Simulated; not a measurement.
**TiAl: one atom moved over a plane**

The task, for TiAl: map the energy of atom 1 (Ti) over a plane.

Computed with an electronic-structure code (DFT PBEsol, scalar-relativistic, plane waves, PAW, unless a step's input says otherwise).

1 further run of the same task is left out (set aside as unsound or not needed).

### Step 1. Starting point

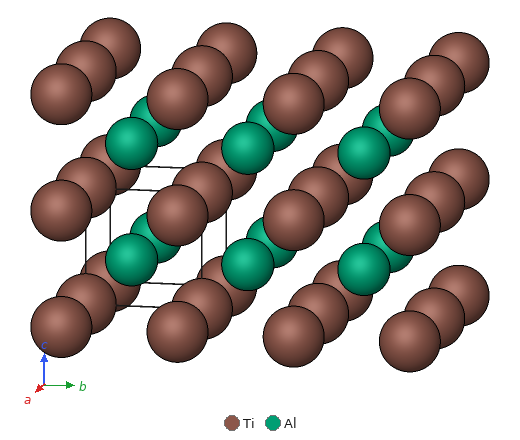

Start, viewed slightly off an axis; titanium brown, aluminium teal. 2×3×2 cells are drawn. Atoms on the faces are drawn again on the opposite ones.

Structure file:

```
CELL_PARAMETERS angstrom
3.17906 0.00000 0.00000
0.00000 3.17906 0.00000
0.00000 0.00000 3.17906
ATOMIC_POSITIONS crystal
Ti 0.00000 0.00000 0.00000
Al 0.50000 0.50000 0.50000
```

Source of the structure: the Materials Project (structure only).

### Step 2. A first look at the start

File input.yaml:

```yaml
crystal:
  lattice:
    - [3.179064, 0.0, 0.0]
    - [0.0, 3.179064, 0.0]
    - [0.0, 0.0, 3.179064]
  atoms:
    - { symbol: Ti, position: [0.0, 0.0, 0.0] }
    - { symbol: Al, position: [0.5, 0.5, 0.5] }
basis:
  ecutwfc: 420
kpoints:
  mp_grid: { grid: [6, 6, 6] }
hamiltonian:
  xc: pbesol
scf:
  occupations: { method: gaussian, width: 0.1 }
output:
  forces: true
  stress: true
  eigenvalues: true
```

Run with:

```console
> dft run input.yaml --threads 1 --pin off --max-ram 2560MiB --backend cpu --events-out ev --progress --plain --runs-dir out
```

Output:

```text
Warning: RAYON_NUM_THREADS=1 ignored (pool sized by the plan → 1); use --threads N
Engine: dft, x86_64-unknown-linux-gnu
Pseudopotentials: kind: paw
Pseudopotential: Ti, paw, valence charge 12, recommended cutoff 420 eV (normal), Ti.paw
Pseudopotential: Al, paw, valence charge 3, recommended cutoff 420 eV (normal), Al.paw
Functional definition: PBEsol
  exchange = pbesol_x
  correlation = pbesol_c
Crystal: 2 atoms, lattice volume = 32.129 Å³
Basis set: ecut = 420 eV, 619 PW (Γ), exchange–correlation on 48×48×48 points (8 copies of the dense FFT grid, shifted against one another)
Bands: 12, of which v1, the nominal top of the filled ones, is band 8 counted from 1 (7 counted from 0)
Symmetry: 48 space group operations
Space group: Pm-3m (ITA 221), of the structure as read, at distance tolerance 3.2e-5 Å
k-points: 20 of 216
Non-local potential: Ti, projectors of the file, l = 0: 3, l = 1: 2, l = 2: 3, l = 3: 1
Non-local potential: Al, projectors of the file, l = 0: 2, l = 1: 2, l = 2: 1
PAW form: soft (Blöchl's): semilocal exchange-correlation on the pseudo side does not see the compensation charge
PAW frozen core: Ti, regenerated for the run's functional, and the local potential with it (the file was generated under x = pbe(κ = 0.804, μ = 0.2195149727645171), c = pbe(β = 0.06672455060314922))
PAW frozen core: Al, regenerated for the run's functional, and the local potential with it (the file was generated under x = pbe(κ = 0.804, μ = 0.2195149727645171), c = pbe(β = 0.06672455060314922))
PAW one-centre angular grid: Ti, 590 points (default); XC on 64 Gauss nodes
PAW one-centre angular grid: Al, 110 points (default); XC on 64 Gauss nodes
Initial density: superposition of atomic densities (neutral atoms: chi_scale 0, normalization atom), corrected by the library's trained network
Initial wavefunctions: pseudopotential atomic-orbital guess
Functional: x = pbesol(κ = 0.804, μ = 0.12345679012345678), c = pbesol(β = 0.046)
SCF iter   1: F=—  HF=-2998.989480 eV  |F-HF|=—  |Δ(HF+E_count)|=         —  Δρ=5.73e-3  dr2=1.50e-2  ethr=1.77e-3  ⟨swp⟩=5.0  Hψ=1233  notcnv=0
preconditioner: auto → none  [insulator: Δε(μ)=0.124 eV  Ē_g=5.322 eV  σ=0.100 eV  W_gap=0.62  n_scr=6 (ndim 8)  ℏωp=17.3 eV  f_vac=0.000  D(μ)=2.47/eV (n_scr^D=26)  ε∞_Penn≈11.6]
SCF iter   2: F=—  HF=-2998.985568 eV  |F-HF|=—  |Δ(HF+E_count)|=   3.91e-3  Δρ=2.20e-3  dr2=1.78e-3  ethr=9.99e-5  ⟨swp⟩=1.0  Hψ=400  notcnv=0
SCF iter   3: F=—  HF=-2998.985089 eV  |F-HF|=—  |Δ(HF+E_count)|=   4.79e-4  Δρ=2.04e-4  dr2=3.25e-6  ethr=1.19e-5  ⟨swp⟩=2.0  Hψ=288  notcnv=0
SCF iter   4: F=—  HF=-2998.985104 eV  |F-HF|=—  |Δ(HF+E_count)|=   1.52e-5  Δρ=4.05e-5  dr2=2.15e-7  ethr=2.16e-8  ⟨swp⟩=2.2  Hψ=313  notcnv=0
iter 5 did not close the SCF: its close was put off for the readings that it lacked (scf_convergence_deferred on its scf_iter line)
SCF iter   5: F=-2998.985104 eV  HF=-2998.985104 eV  |F-HF|=8.88e-10  |Δ(HF+E_count)|=   1.62e-8  Δρ=1.31e-6  dr2=1.02e-9  ethr=1.43e-9  ⟨swp⟩=2.6  Hψ=359  notcnv=0
SCF iter   6: F=-2998.985104 eV  HF=-2998.985104 eV  |F-HF|=3.64e-12  |Δ(HF+E_count)|=  3.36e-10  Δρ=2.16e-7  dr2=5.02e-12  ethr=6.80e-12  ⟨swp⟩=2.2  Hψ=710  notcnv=0
SCF 1 converged in 6 iterations: F = -2998.985104 eV  dr2 = 5.02e-12
SCF converged after 6 iterations
Free energy (F): -2998.985104 eV
Harris-Foulkes:  -2998.985104 eV  (|F-HF|=3.64e-12)
Internal energy: -2998.972925 eV  (E = F + TS)
E sigma→0 (E₀):  -2998.979015 eV
Entropy (-TS):   -0.012178 eV (-6.089 meV/atom)
Fermi energy:    11.369406 eV
--- Per-component energies (eV) ---
  E_band       = -162.538616
  E_kinetic    = 296.374541
  E_local      = -1022.212424  (includes V_loc(G=0)·N_el)
  E_nonlocal   = 20.615772
  E_hartree    = 434.416615
  E_xc         = -136.580524
  E_vxc        = -151.276818  (∫ρ·V_xc dr)
  E_paw        = -1477.831730  (= ΣΔE_a)
  E_vpaw       = -174.873045  (= ΣTr[D̂ρ^β])
  E_aug_tail   = 0.000122  (compensation charges beyond the density's cutoff)
  E_ewald      = -1113.913820
  E_core_change = 0.158523  (= ΣΔE_core)
  E_smearing   = -0.012178  (= −TS)
  E_closure    = 0.000000  (closes the sum)
  Σ components = -2998.985104   (vs F -2998.985104, Δ=0.00e0)
--- Forces (eV/Å), atoms counted from 1 ---
  atom   1  Ti    -0.00000000    -0.00000000    -0.00000000
  atom   2  Al     0.00000000    -0.00000000     0.00000000
  max |Σ_I F_I| component: 6.90e-31 eV/Å
--- Stress (GPa, compression-positive) ---
       -2.668961       0.000000       0.000000
       -0.000000      -2.668961       0.000000
        0.000000       0.000000      -2.668961
  P = ⅓ Tr σ = -2.6690 GPa (-26.690 kbar)
--- Band table (eV; the first three rows and the last of 20) ---
  k-point 0: bands = ["-45.2740", "-21.5854", "-21.5854", "-21.5854", "2.0905", "9.9205", "9.9205", "13.1553", "13.1553", "13.1553", "15.7571", "15.7571"]
  k-point 1: bands = ["-45.2702", "-21.6294", "-21.5815", "-21.5815", "2.5302", "9.6029", "10.1124", "12.5552", "12.5552", "13.2057", "14.5465", "16.6847"]
  k-point 2: bands = ["-45.2626", "-21.7166", "-21.5738", "-21.5738", "3.7812", "8.0300", "10.5530", "11.7881", "11.7881", "13.3091", "14.1120", "18.4654"]
  k-point 19: bands = ["-45.2298", "-21.7136", "-21.7136", "-21.7136", "8.2576", "8.2576", "8.2576", "11.9903", "14.1892", "14.1892", "14.2534", "14.2534"]
```

Wall time 3.5 s (1 thread of Intel Xeon at 2.50GHz (Skylake/Cascade Lake), shared host); peak memory 0.3 GiB.

No relaxation comes first: the listed cell is the starting point.

### Step 3. The undisturbed cell

Edit input.yaml of step 2 so:

```diff
@@ -11,3 +11,3 @@
 kpoints:
-  mp_grid: { grid: [6, 6, 6] }
+  mp_grid: { grid: [16, 16, 16] }
 hamiltonian:
@@ -15,3 +15,3 @@
 scf:
-  occupations: { method: gaussian, width: 0.1 }
+  occupations: { method: cold, width: 0.4 }
 output:
```

Run with:

```console
> dft run input.yaml --threads 1 --pin off --max-ram 2560MiB --backend cpu --events-out ev --progress --plain --runs-dir out
```

Output:

```text
Warning: RAYON_NUM_THREADS=1 ignored (pool sized by the plan → 1); use --threads N
[... 7 set-up lines as earlier in the session ...]
Crystal: 2 atoms, lattice volume = 32.129 Å³
Basis set: ecut = 420 eV, 619 PW (Γ), exchange–correlation on 48×48×48 points (8 copies of the dense FFT grid, shifted against one another)
Bands: 12, of which v1, the nominal top of the filled ones, is band 8 counted from 1 (7 counted from 0)
[... 2 set-up lines as earlier in the session ...]
k-points: 165 of 4096
[... 10 set-up lines as earlier in the session ...]
SCF iter   1: F=—  HF=-2999.001211 eV  |F-HF|=—  |Δ(HF+E_count)|=         —  Δρ=4.41e-3  dr2=1.11e-2  ethr=1.77e-3  ⟨swp⟩=5.1  Hψ=9982  notcnv=0
preconditioner: auto → none  [metal: Δε(μ)=0.010 eV  Ē_g=5.288 eV  σ=0.400 eV  W_gap=0.02  n_scr=6 (ndim 8)  ℏωp=17.3 eV  f_vac=0.000  D(μ)=2.32/eV (n_scr^D=26)  sad-step TF]
SCF iter   2: F=—  HF=-2998.999619 eV  |F-HF|=—  |Δ(HF+E_count)|=   1.59e-3  S|Δr|=    0.00e0  Δρ=3.26e-3  dr2=6.76e-3  ethr=7.42e-5  ⟨swp⟩=1.0  Hψ=3300  notcnv=0
SCF iter   3: F=—  HF=-2998.997848 eV  |F-HF|=—  |Δ(HF+E_count)|=   1.77e-3  S|Δr|=    0.00e0  Δρ=4.82e-4  dr2=3.65e-5  ethr=4.51e-5  ⟨swp⟩=2.2  Hψ=2549  notcnv=0
SCF iter   4: F=—  HF=-2998.997854 eV  |F-HF|=—  |Δ(HF+E_count)|=   5.72e-6  S|Δr|=    0.00e0  Δρ=9.23e-5  dr2=1.37e-6  ethr=2.43e-7  ⟨swp⟩=2.9  Hψ=3757  notcnv=0
SCF iter   5: F=-2998.997854 eV  HF=-2998.997854 eV  |F-HF|=8.28e-9  |Δ(HF+E_count)|=   3.08e-7  S|Δr|=    0.00e0  Δρ=8.83e-6  dr2=1.80e-8  ethr=6.67e-10  ⟨swp⟩=5.1  Hψ=8623  notcnv=0
SCF 1 converged in 5 iterations: F = -2998.997854 eV  dr2 = 1.80e-8
SCF converged after 5 iterations
Stability not checked: this state was not tested for a lower state beside it, because cold or Methfessel-Paxton smearing, or corrected tetrahedra, fill the levels in a way that the test cannot read (fill_not_monotonic; see scf.lower_state_search)
Free energy (F): -2998.997854 eV
Harris-Foulkes:  -2998.997854 eV  (|F-HF|=8.28e-9)
Internal energy: -2998.947618 eV  (E = F + TS)
E sigma→0 (E₀):  -2998.981109 eV
Entropy (-TS):   -0.050236 eV (-25.118 meV/atom)
Fermi energy:    11.364634 eV
--- Per-component energies (eV) ---
  E_band       = -162.601988
  E_kinetic    = 296.402206
  E_local      = -1022.164964  (includes V_loc(G=0)·N_el)
  E_nonlocal   = 20.664645
  E_hartree    = 434.330512
  E_xc         = -136.577499
  E_vxc        = -151.271817  (∫ρ·V_xc dr)
  E_paw        = -1477.847343  (= ΣΔE_a)
  E_vpaw       = -174.888726  (= ΣTr[D̂ρ^β])
  E_aug_tail   = 0.000122  (compensation charges beyond the density's cutoff)
  E_ewald      = -1113.913820
  E_core_change = 0.158523  (= ΣΔE_core)
  E_smearing   = -0.050236  (= −TS)
  E_closure    = 0.000000  (closes the sum)
  Σ components = -2998.997854   (vs F -2998.997854, Δ=0.00e0)
--- Forces (eV/Å), atoms counted from 1 ---
  atom   1  Ti    -0.00000000     0.00000000     0.00000000
  atom   2  Al     0.00000000     0.00000000     0.00000000
  max |Σ_I F_I| component: 4.60e-31 eV/Å
--- Stress (GPa, compression-positive) ---
       -2.268379       0.000000       0.000000
        0.000000      -2.268379       0.000000
        0.000000       0.000000      -2.268379
  P = ⅓ Tr σ = -2.2684 GPa (-22.684 kbar)
--- Band table (eV; the first three rows and the last of 165) ---
  k-point 0: bands = ["-45.2842", "-21.5955", "-21.5955", "-21.5955", "2.0933", "9.9135", "9.9135", "13.1466", "13.1466", "13.1466", "15.7616", "15.7616"]
  k-point 1: bands = ["-45.2837", "-21.6023", "-21.5949", "-21.5949", "2.1559", "9.8830", "9.9417", "13.0346", "13.0346", "13.1542", "15.4891", "15.9189"]
  k-point 2: bands = ["-45.2820", "-21.6214", "-21.5933", "-21.5933", "2.3421", "9.7631", "10.0238", "12.7639", "12.7639", "13.1760", "14.9146", "16.3271"]
  k-point 164: bands = ["-45.2400", "-21.7238", "-21.7238", "-21.7238", "8.2567", "8.2567", "8.2567", "12.0014", "14.1785", "14.1785", "14.2508", "14.2508"]
```

It took 11 s on 1 thread of Intel Xeon at 2.50GHz (Skylake/Cascade Lake), shared host; peak memory 0.37 GiB.

The reference gives a free energy of -2998.9979 eV, pressure -2.27 GPa, largest force 0.000 eV/Å and gap on the mesh none (metal).

### Step 4. The scan: one atom moved over a plane

Atom 1 (Ti) is moved by p along (0.000, 1.000, 0.000) and q along (0.000, 0.000, 1.000) (Å), all else fixed; its images in the other cells move with it. Points alike by symmetry are run once.

### Step 5. Point p = -0.200, q = -0.200

Edit input.yaml of step 3 so:

```diff
@@ -6,3 +6,3 @@
   atoms:
-    - { symbol: Ti, position: [0.0, 0.0, 0.0] }
+    - { symbol: Ti, position: [0.0, -0.0629115991, -0.0629115991] }
     - { symbol: Al, position: [0.5, 0.5, 0.5] }
```

Run with:

```console
> dft run input.yaml --threads 1 --pin off --max-ram 2560MiB --backend cpu --events-out ev --progress --plain --runs-dir out
```

Output:

```text
Warning: RAYON_NUM_THREADS=1 ignored (pool sized by the plan → 1); use --threads N
[... 7 set-up lines as earlier in the session ...]
Crystal: 2 atoms, lattice volume = 32.129 Å³
Basis set: ecut = 420 eV, 619 PW (Γ), exchange–correlation on 48×48×48 points (8 copies of the dense FFT grid, shifted against one another)
Bands: 12, of which v1, the nominal top of the filled ones, is band 8 counted from 1 (7 counted from 0)
Symmetry: 4 space group operations
Space group: Amm2 (ITA 38), of the structure as read, at distance tolerance 3.2e-5 Å
k-points: 657 of 4096 (time reversal used)
[... 10 set-up lines as earlier in the session ...]
SCF iter   1: F=—  HF=-2998.743539 eV  |F-HF|=—  |Δ(HF+E_count)|=         —  Δρ=4.15e-3  dr2=9.15e-3  ethr=1.77e-3  ⟨swp⟩=5.2  Hψ=40544  notcnv=0
preconditioner: auto → none  [metal: Δε(μ)=0.001 eV  Ē_g=5.287 eV  σ=0.400 eV  W_gap=0.00  n_scr=6 (ndim 8)  ℏωp=17.3 eV  f_vac=0.000  D(μ)=2.31/eV (n_scr^D=26)  sad-step TF]
SCF iter   2: F=—  HF=-2998.742087 eV  |F-HF|=—  |Δ(HF+E_count)|=   1.45e-3  S|Δr|=    0.00e0  Δρ=2.99e-3  dr2=5.51e-3  ethr=6.10e-5  ⟨swp⟩=1.0  Hψ=13140  notcnv=0
SCF iter   3: F=—  HF=-2998.740643 eV  |F-HF|=—  |Δ(HF+E_count)|=   1.44e-3  S|Δr|=    0.00e0  Δρ=4.80e-4  dr2=5.59e-5  ethr=3.67e-5  ⟨swp⟩=2.1  Hψ=10114  notcnv=0
SCF iter   4: F=—  HF=-2998.740641 eV  |F-HF|=—  |Δ(HF+E_count)|=   2.51e-6  S|Δr|=    0.00e0  Δρ=1.26e-4  dr2=3.95e-6  ethr=3.73e-7  ⟨swp⟩=2.3  Hψ=13143  notcnv=0
SCF iter   5: F=—  HF=-2998.740639 eV  |F-HF|=—  |Δ(HF+E_count)|=   1.50e-6  S|Δr|=    0.00e0  Δρ=3.19e-5  dr2=2.92e-7  ethr=2.63e-8  ⟨swp⟩=2.4  Hψ=11949  notcnv=0
SCF iter   6: F=-2998.740639 eV  HF=-2998.740639 eV  |F-HF|=1.83e-10  |Δ(HF+E_count)|=   9.49e-8  S|Δr|=    0.00e0  Δρ=3.66e-6  dr2=2.65e-9  ethr=6.67e-10  ⟨swp⟩=5.0  Hψ=33541  notcnv=0
SCF 1 converged in 6 iterations: F = -2998.740639 eV  dr2 = 2.65e-9
SCF converged after 6 iterations
Stability not checked: this state was not tested for a lower state beside it, because cold or Methfessel-Paxton smearing, or corrected tetrahedra, fill the levels in a way that the test cannot read (fill_not_monotonic; see scf.lower_state_search)
Free energy (F): -2998.740639 eV
Harris-Foulkes:  -2998.740639 eV  (|F-HF|=1.83e-10)
Internal energy: -2998.690007 eV  (E = F + TS)
E sigma→0 (E₀):  -2998.723762 eV
Entropy (-TS):   -0.050632 eV (-25.316 meV/atom)
Fermi energy:    11.322799 eV
--- Per-component energies (eV) ---
  E_band       = -162.752366
  E_kinetic    = 297.120380
  E_local      = -1027.754745  (includes V_loc(G=0)·N_el)
  E_nonlocal   = 21.023528
  E_hartree    = 436.752999
  E_xc         = -136.744059
  E_vxc        = -151.477455  (∫ρ·V_xc dr)
  E_paw        = -1478.051538  (= ΣΔE_a)
  E_vpaw       = -175.169037  (= ΣTr[D̂ρ^β])
  E_aug_tail   = 0.000121  (compensation charges beyond the density's cutoff)
  E_ewald      = -1111.195217
  E_core_change = 0.158523  (= ΣΔE_core)
  E_smearing   = -0.050632  (= −TS)
  E_closure    = 0.000000  (closes the sum)
  Σ components = -2998.740639   (vs F -2998.740639, Δ=0.00e0)
--- Forces (eV/Å), atoms counted from 1 ---
  atom   1  Ti     0.00000000     1.33790468     1.33790468
  atom   2  Al     0.00000000    -1.33789063    -1.33789063
  max |Σ_I F_I| component: 1.41e-5 eV/Å
--- Stress (GPa, compression-positive) ---
        2.285142       0.000000      -0.000000
        0.000000       0.292024       3.136286
        0.000000       3.136286       0.292024
  P = ⅓ Tr σ = 0.9564 GPa (9.564 kbar)
--- Band table (eV; the first three rows and the last of 657) ---
  k-point 0: bands = ["-45.2817", "-21.6090", "-21.6037", "-21.5888", "2.1106", "9.8274", "9.8380", "12.9830", "13.0957", "13.1626", "15.8529", "15.8552"]
  k-point 1: bands = ["-45.2811", "-21.6128", "-21.6031", "-21.5912", "2.1730", "9.8063", "9.8582", "12.9092", "12.9966", "13.1374", "15.5663", "16.0057"]
  k-point 2: bands = ["-45.2795", "-21.6281", "-21.6015", "-21.5933", "2.3588", "9.6939", "9.9380", "12.6732", "12.7511", "13.1333", "14.9699", "16.4008"]
  k-point 656: bands = ["-45.2372", "-21.7381", "-21.7345", "-21.7177", "8.2003", "8.2430", "8.2974", "12.0018", "14.1465", "14.1483", "14.1547", "14.2475"]
```

Run time: 54 s. Hardware: 1 thread of Intel Xeon at 2.50GHz (Skylake/Cascade Lake), shared host; peak memory 0.61 GiB.

### Step 6. Point p = -0.200, q = 0.000

Edit input.yaml of step 5 so:

```diff
@@ -6,3 +6,3 @@
   atoms:
-    - { symbol: Ti, position: [0.0, -0.0629115991, -0.0629115991] }
+    - { symbol: Ti, position: [0.0, -0.0629115991, 0.0] }
     - { symbol: Al, position: [0.5, 0.5, 0.5] }
```

Run with:

```console
> dft run input.yaml --threads 1 --pin off --max-ram 2560MiB --backend cpu --events-out ev --progress --plain --runs-dir out
```

Output:

```text
[... 31 lines left out ...]
SCF 1 converged in 6 iterations: F = -2998.874789 eV  dr2 = 2.44e-9
SCF converged after 6 iterations
Stability not checked: this state was not tested for a lower state beside it, because cold or Methfessel-Paxton smearing, or corrected tetrahedra, fill the levels in a way that the test cannot read (fill_not_monotonic; see scf.lower_state_search)
Free energy (F): -2998.874789 eV
Harris-Foulkes:  -2998.874789 eV  (|F-HF|=5.23e-11)
Internal energy: -2998.824536 eV  (E = F + TS)
E sigma→0 (E₀):  -2998.858038 eV
Entropy (-TS):   -0.050252 eV (-25.126 meV/atom)
Fermi energy:    11.343589 eV
--- Per-component energies (eV) ---
  E_band       = -162.676751
  E_kinetic    = 296.755142
  E_local      = -1024.912449  (includes V_loc(G=0)·N_el)
  E_nonlocal   = 20.836692
  E_hartree    = 435.521349
  E_xc         = -136.660969
  E_vxc        = -151.374984  (∫ρ·V_xc dr)
  E_paw        = -1477.944984  (= ΣΔE_a)
  E_vpaw       = -175.022858  (= ΣTr[D̂ρ^β])
  E_aug_tail   = 0.000120  (compensation charges beyond the density's cutoff)
  E_ewald      = -1112.577962
  E_core_change = 0.158523  (= ΣΔE_core)
  E_smearing   = -0.050252  (= −TS)
  E_closure    = 0.000000  (closes the sum)
  Σ components = -2998.874789   (vs F -2998.874789, Δ=0.00e0)
--- Forces (eV/Å), atoms counted from 1 ---
  atom   1  Ti    -0.00000000     1.22692310     0.00000000
  atom   2  Al     0.00000000    -1.22691225     0.00000000
  max |Σ_I F_I| component: 1.09e-5 eV/Å
--- Stress (GPa, compression-positive) ---
       -0.089727      -0.000000       0.000000
       -0.000000      -1.884717       0.000000
        0.000000       0.000000      -0.089727
  P = ⅓ Tr σ = -0.6881 GPa (-6.881 kbar)
--- Band table (eV; the first three rows and the last of 405) ---
  k-point 0: bands = ["-45.2829", "-21.5992", "-21.5992", "-21.5951", "2.1015", "9.8701", "9.8774", "13.1017", "13.1188", "13.1188", "15.8074", "15.8074"]
  k-point 1: bands = ["-45.2823", "-21.6060", "-21.5986", "-21.5945", "2.1641", "9.8429", "9.9040", "12.9759", "13.0164", "13.1414", "15.4739", "15.9630"]
  k-point 2: bands = ["-45.2807", "-21.6253", "-21.5969", "-21.5928", "2.3507", "9.7286", "9.9857", "12.7050", "12.7645", "13.1643", "14.8891", "16.3691"]
  k-point 404: bands = ["-45.2386", "-21.7287", "-21.7287", "-21.7229", "8.2010", "8.2769", "8.2769", "12.0030", "14.1672", "14.1673", "14.1899", "14.1899"]
```

It took 39 s on 1 thread of Intel Xeon at 2.50GHz (Skylake/Cascade Lake), shared host; peak memory 0.49 GiB.

(Continued in part 2 of 2.)
